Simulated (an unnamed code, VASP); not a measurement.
# HgIr: VASP beside the unnamed code, part 2 of 2

Wanted: the spread between two codes on one cell, functional and k mesh. The cell is invented: As first built, before any earlier steps moved the atoms (in the runner's words): it takes the ZnIr structure with some of its atoms replaced by other elements, volume scaled by an estimate. It may not be a known or stable phase. The cell is taken from a series of VASP runs on this material, whose earlier steps may have relaxed, scaled or displaced it; both programs get it as it stands. Valence electrons are named where the data sets of a main pair hold unlike numbers.

VASP 6.6.1 and the unnamed code.

So far, pressure fixed basis (GPa): step 4 (comparison) -1.51.

## Step 6: unnamed code: single point, revPBE with D3(BJ)

Level of this step: the unnamed code beside VASP: Kohn-Sham DFT, plane waves, revPBE with D3(BJ) (unnamed code).

With cell and atoms fixed, the geometry can't cause a difference; cores, projectors, grids and the points listed under the comparison can.

The cell is taken from a series of VASP runs on this material, whose earlier steps may have relaxed, scaled or displaced it; both programs get it as it stands.

input.yaml

```yaml
crystal:
  lattice:
    - [2.8783549287, 0.0, 0.0]
    - [-1.4391774644, 2.4927290308, 0.0]
    - [0.0, 0.0, 4.6506731072]
  atoms:
    - { symbol: Hg, position: [0.66666667, 0.33333333, 0.5] }
    - { symbol: Ir, position: [0.0, 0.0, 0.0] }
hamiltonian:
  xc: revpbe
  pseudopotentials: { kind: paw }
  dispersion: d3bj
kpoints:
  mp_grid: { grid: [13, 13, 7] }
scf:
  occupations: { method: tetrahedron }
output:
  forces: true
  stress: true
```

Started as:

```console
$ dft run input.yaml --threads 2 --pin off --max-ram 4608MiB --backend cpu --events-out ev --progress --plain --runs-dir out
```

Numbers of over 12 decimals in the logs are rounded to 6 here.

Log:

```text
Warning: output.forces, output.stress, relax.cell or npt_langevin: where a Kohn–Sham band that disperses or a degenerate level is filled in part under the method tetrahedron, the forces or the stress that this run publishes need not agree with its energy (scf.occupations.method in the input reference, under Limitations); prefer a smearing scheme for the forces or the stress
[...]
--- Band table (eV; the first three rows and the last of 84) ---
  k-point 0: bands = [... 15 lower, 19.5163, 19.5163, 20.3870, 21.6457, 21.6457, 25.3792, 35.3334, 37.3682]
  k-point 1: bands = [... 15 lower, 19.5485, 19.5485, 19.6870, 21.6438, 21.6438, 26.5774, 35.0268, 37.3778]
  k-point 2: bands = [... 15 lower, 18.8290, 19.6277, 19.6277, 21.6322, 21.6322, 29.0457, 34.6357, 36.5563]
  k-point 83: bands = [... 15 lower, 18.9668, 19.4696, 21.1957, 23.9406, 25.5784, 26.8136, 27.2204, 28.0265]
[key lines of the parts left out:]
SCF converged after 6 iterations
Free energy (F): -25769.894605 eV
Fermi energy:    21.772557 eV
P = ⅓ Tr σ = -1.7621 GPa (-17.621 kbar)
```

The job ended after 4.4 s (2 threads of Arm Neoverse N1, shared host; peak memory 0.35 GiB).

The run ends at a pressure of -1.76 GPa.

## Step 7: VASP: single point, revPBE with D3(BJ)

The same cell, functional, mesh and smearing now go to VASP, with its own data sets.

INCAR

```
SYSTEM = HgIr
PREC = Accurate
ENCUT = 400
EDIFF = 1E-06
NELM = 100
ISMEAR = -5
SIGMA = 0.2
LREAL = .FALSE.
ALGO = Normal
GGA = RE
IVDW = 12
NBANDS = 22
LORBIT = 11
LWAVE = .FALSE.
LCHARG = .FALSE.
NEDOS = 2001
```

POSCAR

```
HgIr
1.0
    2.8783549287      0.0000000000      0.0000000000
   -1.4391774644      2.4927290308      0.0000000000
    0.0000000000      0.0000000000      4.6506731072
Hg Ir
1 1
Direct
    0.6666666700      0.3333333300      0.5000000000
    0.0000000000      0.0000000000      0.0000000000
```

KPOINTS

```
Automatic mesh
0
Gamma
13 13 7
0 0 0
```

The projector-augmented-wave data sets are Hg and Ir (PBE family, release 64).

Started as:

```console
$ mpirun -np 1 vasp_std
```

Log:

```text
[banner, memory and clock lines left out]
running    1 mpi-ranks, on    1 nodes
[...]
[... a notice as in an earlier step ...]

 LDA part: xc-table for (Slater+PW92), standard interpolation
 POSCAR, INCAR and KPOINTS ok, starting setup
[...]
entering main loop
       N       E                     dE             d eps       ncg     rms          rms(c)
DAV:   1     0.148333061892E+03    0.14833E+03   -0.83171E+03  3808   0.745E+02
DAV:   2    -0.366307996517E+01   -0.15200E+03   -0.14074E+03  4032   0.244E+02
DAV:   3    -0.740709278966E+01   -0.37440E+01   -0.37264E+01  4520   0.437E+01
DAV:   4    -0.743308569662E+01   -0.25993E-01   -0.25972E-01  4294   0.340E+00
[...]
DAV:  11    -0.688605288886E+01   -0.13296E-04   -0.23656E-05  4360   0.439E-02    0.104E-02
DAV:  12    -0.688605689627E+01   -0.40074E-05   -0.19502E-06  4262   0.113E-02    0.704E-03
DAV:  13    -0.688605673142E+01    0.16485E-06   -0.18338E-07  2190   0.439E-03
   1 F= -.92425145E+01 E0= -.92425145E+01  d E =0.000000E+00
|                                                                             |
|           W    W    AA    RRRRR   N    N  II  N    N   GGGG   !!!           |
|           W    W   A  A   R    R  NN   N  II  NN   N  G    G  !!!           |
|           W    W  A    A  R    R  N N  N  II  N N  N  G       !!!           |
|           W WW W  AAAAAA  RRRRR   N  N N  II  N  N N  G  GGG   !            |
|           WW  WW  A    A  R   R   N   NN  II  N   NN  G    G                |
|           W    W  A    A  R    R  N    N  II  N    N   GGGG   !!!           |
|                                                                             |
|     Tetrahedron method does not include variations of the Fermi             |
|     occupations, so forces and stress will be inaccurate. We suggest        |
|     using a different smearing scheme ISMEAR = 1 or 2 for metals in         |
|     relaxations.                                                            |
|                                                                             |
```

From OUTCAR (step 7):

```text
 Edisp (eV)   -2.35646

  Total       0.02653     0.02653    -0.23859    -0.00000    -0.00000     0.00000
  in kB       1.27406     1.27406   -11.45572    -0.00000    -0.00000     0.00000
  external pressure =       -2.97 kB  Pullay stress =        0.00 kB

 POSITION                                       TOTAL-FORCE (eV/Angst)
 -----------------------------------------------------------------------------------
      1.43918      0.83091      2.32534        -0.000000      0.000000      0.000000
      0.00000      0.00000      0.00000         0.000000     -0.000000      0.000000
 -----------------------------------------------------------------------------------
    total drift:                               -0.000003      0.000003      0.000000

  FREE ENERGIE OF THE ION-ELECTRON SYSTEM (eV)
  ---------------------------------------------------
  free  energy   TOTEN  =        -9.2425144751 eV

  energy  without entropy=       -9.2425144751  energy(sigma->0) =       -9.24251448

[... 1 part as in an earlier step ...]

[... 2 further parts left out ...]
[key lines of the parts left out:]
E-fermi :   6.6619
```

With tetrahedra the forces and stress of a metal are not exact derivatives of the energy.

## Step 8: Differences

What differs besides the data sets and the points named for the pairs above, as far as they apply: the data sets hold 37 valence electrons in the unnamed code (on its default PAW (the set named soft_2) files) and 21 in VASP. Total energies have different zeros and are not compared.

Compared:

```
                                        quantity  unnamed  VASP  difference
                                  pressure (GPa)   -1.76  -0.30       -1.47
pressure without the unnamed code's Pulay correction (GPa)   -1.83  -0.30       -1.54
```

The unnamed code's pressure holds a Pulay correction of 0.07 GPa; VASP's holds none.

## Step 9: What the set-up changes

Further runs change the set-up of one program: the unnamed code's method, potentials or start, or VASP's data sets, cutoff or form of LDA. The table gives that difference for each run.

```
                                       run  pressure (GPa)
                                  as above            -1.5
  the unnamed code's larger PAW set (cutoff 1000 eV)            -1.4
norm-conserving potentials (cutoff 925 eV)            -1.4
```

Wall times of the further runs, in the table's order: the unnamed code 27 s and the unnamed code 17 s, on 2 threads of Arm Neoverse N1, shared host.

## Step 10: VASP: band structure, revPBE with D3(BJ), spin-orbit coupling

A single point gives forces, pressure and levels at one fixed geometry, so differences don't come from the geometry; what else differs is listed under the comparison.

INCAR

```
SYSTEM = HgIr
PREC = Accurate
ENCUT = 400
EDIFF = 1E-06
NELM = 100
ISMEAR = 1
SIGMA = 0.2
LREAL = .FALSE.
ALGO = Normal
GGA = RE
IVDW = 12
LNONCOLLINEAR = .TRUE.
MAGMOM = 0 0 0 0 0 0
NBANDS = 32
GGA_COMPAT = .FALSE.
LASPH = .TRUE.
LSORBIT = .TRUE.
LMAXMIX = 4
LORBIT = 11
LWAVE = .FALSE.
LCHARG = .FALSE.
```

POSCAR is that of step 7.

KPOINTS

```
Automatic mesh
0
Gamma
7 7 4
0 0 0
```

KPOINTS_OPT

```
Line mode
16
Line-mode
Reciprocal
  0.00000000   0.00000000   0.00000000 GAMMA
  0.50000000   0.00000000   0.00000000 M

  0.50000000   0.00000000   0.00000000 M
  0.33333333   0.33333333   0.00000000 K

  0.33333333   0.33333333   0.00000000 K
  0.00000000   0.00000000   0.00000000 GAMMA

  0.00000000   0.00000000   0.00000000 GAMMA
  0.00000000   0.00000000   0.50000000 A

  0.00000000   0.00000000   0.50000000 A
  0.50000000   0.00000000   0.50000000 L

  0.50000000   0.00000000   0.50000000 L
  0.33333333   0.33333333   0.50000000 H

  0.33333333   0.33333333   0.50000000 H
  0.00000000   0.00000000   0.50000000 A

  0.50000000   0.00000000   0.50000000 L
  0.50000000   0.00000000   0.00000000 M

  0.33333333   0.33333333   0.00000000 K
  0.33333333   0.33333333   0.50000000 H
```

Started as:

```console
$ mpirun -np 1 vasp_ncl
```

Log:

```text
[... set-up lines as in an earlier step ...]
 entering main loop
       N       E                     dE             d eps       ncg     rms          rms(c)
DAV:   1     0.172004729849E+03    0.17200E+03   -0.85945E+03  2328   0.107E+03
DAV:   2    -0.273560601430E+01   -0.17474E+03   -0.16367E+03  2328   0.343E+02
DAV:   3    -0.812751512235E+01   -0.53919E+01   -0.53064E+01  2824   0.700E+01
DAV:   4    -0.818558522797E+01   -0.58070E-01   -0.58042E-01  2560   0.694E+00
[...]
DAV:  11    -0.766461062510E+01   -0.77630E-05   -0.15050E-04  2704   0.138E-01    0.382E-02
DAV:  12    -0.766461320479E+01   -0.25797E-05   -0.53267E-06  2632   0.254E-02    0.103E-02
DAV:  13    -0.766461419145E+01   -0.98666E-06   -0.84556E-07  1888   0.960E-03
   1 F= -.10021072E+02 E0= -.10021430E+02  d E =0.107527E-02  mag=    -0.0000     0.0000     0.0000
 Start KPOINTS_OPT (optional k-point list driver)
k-point batch [1-36\144]
       N       E                     dE             ncg
DAV:   1     0.754495831643E+04   -0.13878E+05     2304
DAV:   2     0.136990031649E+04   -0.61751E+04     2304
DAV:   3     0.117221068593E+04   -0.19769E+03     2904
DAV:   4     0.116991582739E+04   -0.22949E+01     2496
DAV:   5     0.116986364706E+04   -0.52180E-01     2736
DAV:   6     0.116986175488E+04   -0.18922E-02     2664
DAV:   7     0.116986167656E+04   -0.78320E-04     2784
DAV:   8     0.116986167337E+04   -0.31991E-05     2112
DAV:   9     0.116986167309E+04   -0.27798E-06     1648
[...]
k-point batch [109-144\144]
       N       E                     dE             ncg
DAV:   1     0.754407297311E+04   -0.19360E+05     2328
DAV:   2     0.148272852570E+04   -0.60613E+04     2344
DAV:   3     0.128620471069E+04   -0.19652E+03     2744
DAV:   4     0.128395869024E+04   -0.22460E+01     2456
DAV:   5     0.128390541478E+04   -0.53275E-01     2664
DAV:   6     0.128390343454E+04   -0.19802E-02     2608
DAV:   7     0.128390335319E+04   -0.81351E-04     2688
DAV:   8     0.128390334992E+04   -0.32723E-05     1968
DAV:   9     0.128390334960E+04   -0.31482E-06     1600
```

From OUTCAR (step 10):

```text
 Edisp (eV)   -2.35646

  Total      -0.08927    -0.08927     0.01327     0.00000     0.00000     0.00000
  in kB      -4.28620    -4.28620     0.63695     0.00000     0.00000     0.00000
  external pressure =       -2.65 kB  Pullay stress =        0.00 kB

 POSITION                                       TOTAL-FORCE (eV/Angst)
 -----------------------------------------------------------------------------------
      1.43918      0.83091      2.32534         0.000000      0.000000      0.000000
      0.00000      0.00000      0.00000        -0.000000     -0.000000      0.000000
 -----------------------------------------------------------------------------------
    total drift:                               -0.000003      0.000003     -0.000000

  FREE ENERGIE OF THE ION-ELECTRON SYSTEM (eV)
  ---------------------------------------------------
  free  energy   TOTEN  =       -10.0210719351 eV

  energy  without entropy=      -10.0221472028  energy(sigma->0) =      -10.02143036

 magnetization (x)
# of ion       s       p       d       tot
------------------------------------------
    1        0.000  -0.000   0.000  -0.000
    2        0.000  -0.000   0.000   0.000
--------------------------------------------------
tot          0.000  -0.000   0.000   0.000

 magnetization (y)
# of ion       s       p       d       tot
------------------------------------------
    1        0.000   0.000   0.000   0.000
    2       -0.000   0.000   0.000   0.000
--------------------------------------------------
tot          0.000   0.000   0.000   0.000

 magnetization (z)
# of ion       s       p       d       tot
------------------------------------------
    1        0.000  -0.000  -0.000  -0.000
    2        0.000  -0.000   0.000   0.000
--------------------------------------------------
tot          0.000  -0.000   0.000   0.000

[... 1 part as in an earlier step ...]

[... 2 further parts left out ...]
[key lines of the parts left out:]
E-fermi :   6.6490
```

The run ends at a pressure of -0.26 GPa.

## Step 11: unnamed code: band structure, revPBE with D3(BJ), spin-orbit coupling

The same cell, functional, mesh and smearing now go to the unnamed code, which takes its cutoff from its data sets.

The cell is taken from a series of VASP runs on this material, whose earlier steps may have relaxed, scaled or displaced it; both programs get it as it stands.

input.yaml

```yaml
crystal:
  lattice:
    - [2.8783549287, 0.0, 0.0]
    - [-1.4391774644, 2.4927290308, 0.0]
    - [0.0, 0.0, 4.6506731072]
  atoms:
    - { symbol: Hg, position: [0.66666667, 0.33333333, 0.5] }
    - { symbol: Ir, position: [0.0, 0.0, 0.0] }
hamiltonian:
  xc: revpbe
  pseudopotentials: { kind: paw_fr }
  dispersion: d3bj
magnetization:
  noncollinear: true
  spin_orbit: true
kpoints:
  mp_grid: { grid: [7, 7, 4] }
  band_path:
    path:
      - [0.0, 0.0, 0.0]
      - [0.13333, 0.0, 0.0]
      - [0.3, 0.0, 0.0]
      - [0.46667, 0.0, 0.0]
      - [0.46667, 0.06667, 0.0]
      - [0.41111, 0.17778, 0.0]
      - [0.35556, 0.28889, 0.0]
      - [0.28889, 0.28889, 0.0]
      - [0.17778, 0.17778, 0.0]
      - [0.06667, 0.06667, 0.0]
      - [0.0, 0.0, 0.03333]
      - [0.0, 0.0, 0.2]
      - [0.0, 0.0, 0.36667]
      - [0.0, 0.0, 0.5]
      - [0.16667, 0.0, 0.5]
      - [0.3, 0.0, 0.5]
      - [0.46667, 0.0, 0.5]
      - [0.46667, 0.06667, 0.5]
      - [0.41111, 0.17778, 0.5]
      - [0.35556, 0.28889, 0.5]
      - [0.28889, 0.28889, 0.5]
      - [0.17778, 0.17778, 0.5]
      - [0.06667, 0.06667, 0.5]
      - [0.5, 0.0, 0.46667]
      - [0.5, 0.0, 0.3]
      - [0.5, 0.0, 0.13333]
      - [0.33333, 0.33333, 0.0]
      - [0.33333, 0.33333, 0.16667]
      - [0.33333, 0.33333, 0.33333]
      - [0.33333, 0.33333, 0.5]
    npoints: 1
scf:
  occupations: { method: methfessel_paxton, width: 0.2 }
  n_extra_bands: 14
output:
  forces: true
  stress: true
  eigenvalues: true
```

Started as:

```console
$ dft run input.yaml --threads 2 --pin off --max-ram 4608MiB --backend cpu --events-out ev --progress --plain --runs-dir out
```

Log:

```text
[...]
non-collinear run that drives no moment, with spin-orbit: no starting moment large enough to seed its density (crystal.atoms[].spin), no starting occupations that ask for one, no magnetisation constraint and no magnetic field, so the semilocal B_xc is pinned to zero
Crystal: 2 atoms, lattice volume = 33.368 Å³
[...]
k-point 1: bands = [... 33 lower, 19.1530, 20.0855, 20.0855, 21.4184, 21.4184, 21.9350, 21.9876, 28.3177, ... 10 higher]
  k-point 2: bands = [... 33 lower, 19.2149, 20.1864, 20.1864, 21.4180, 21.4180, 21.9298, 21.9298, 32.4464, ... 10 higher]
  k-point 23: bands = [... 33 lower, 19.6407, 21.1952, 21.3014, 22.9840, 23.1841, 25.7556, 25.7973, 26.3846, ... 10 higher]
[key lines of the parts left out:]
SCF converged after 8 iterations
Magnetization: |M| = 0.0000 μB,  M = (+0.0000, +0.0000, +0.0000) μB
Free energy (F): -25842.434911 eV
Fermi energy:    21.782018 eV
P = ⅓ Tr σ = -2.1933 GPa (-21.933 kbar)
```

Elapsed: 15 s, on 2 threads; peak memory 0.45 GiB; 30 s of CPU time.

## Step 12: Differences

What differs besides the data sets and the points named for the pairs above, as far as they apply: spin-orbit coupling enters by fully relativistic files in the unnamed code and inside the spheres in VASP; the data sets hold 37 valence electrons in the unnamed code (on its fully relativistic PAW (standard-fr) files) and 21 in VASP. Total energies have different zeros and are not compared.

Both answers:

```
                                        quantity  unnamed  VASP  difference
                                  pressure (GPa)   -2.19  -0.26       -1.93
pressure without the unnamed code's Pulay correction (GPa)   -2.27  -0.26       -2.00
```

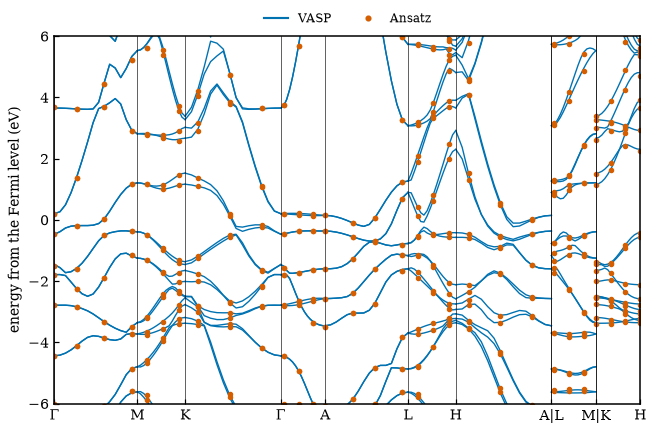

Bands from VASP (lines) and levels from the unnamed code (dots). Dots without a line are higher empty bands that the VASP plot leaves out.

Levels from 3 eV below to 2 eV above the Fermi level differ by 15 meV r.m.s. and 50 meV at most; each VASP level is matched to the nearest of the unnamed code, which flatters the figure a little. The unnamed code's pressure holds a Pulay correction of 0.07 GPa; VASP's holds none.

## Step 13: Further runs

Further runs change the set-up of one program: the unnamed code's method, potentials or start, or VASP's data sets, cutoff or form of LDA. The table gives that difference for each run.

```
                                       run  pressure (GPa)
                                  as above            -1.9
  the unnamed code's larger PAW set (cutoff 1000 eV)            -2.0
norm-conserving potentials (cutoff 925 eV)            -2.1
```

Wall times of the further runs, in the table's order: the unnamed code 77 s and the unnamed code 47 s, on 2 threads of Arm Neoverse N1, shared host.

## Step 14: Results

| Property | Result |
| --- | --- |
| difference in pressure (band structure, revPBE with D3(BJ)) | -1.5 GPa |
| difference in pressure (single point, revPBE with D3(BJ)) | -1.5 GPa |
| difference in pressure (band structure, revPBE with D3(BJ), spin-orbit coupling) | -1.9 GPa |

**Reading.** The difference in pressure is -1.9 GPa (band structure, revPBE with D3(BJ), spin-orbit coupling), beyond the 1 GPa picked in this series as the mark of a large difference. The data sets hold unlike numbers of valence electrons (37 in the unnamed code and 21 in VASP), so part of the differences comes from the potentials. For band structure, revPBE with D3(BJ), no further run moves any of the tabulated differences by more than a quarter of its size. For single point, revPBE with D3(BJ), no further run moves any of the tabulated differences by more than a quarter of its size. For band structure, revPBE with D3(BJ), spin-orbit coupling, no further run moves any of the tabulated differences by more than a quarter of its size. Such differences can come from data sets, numerical settings and the points named under the comparisons, not from the functional's error against experiment.

[Lines on the potential files, build, host, timing and source positions are cut from VASP's logs without a mark.]

[Logs are printed without paths, hosts, clocks, repeated set-up lines and the standing remarks that a program may print on its own settings, such as how far it seeks lower states.]

[Hosts, paths, dates, database ids (printed as entryN), source tags and the programs' standing remarks are cut or masked in the printed files.]
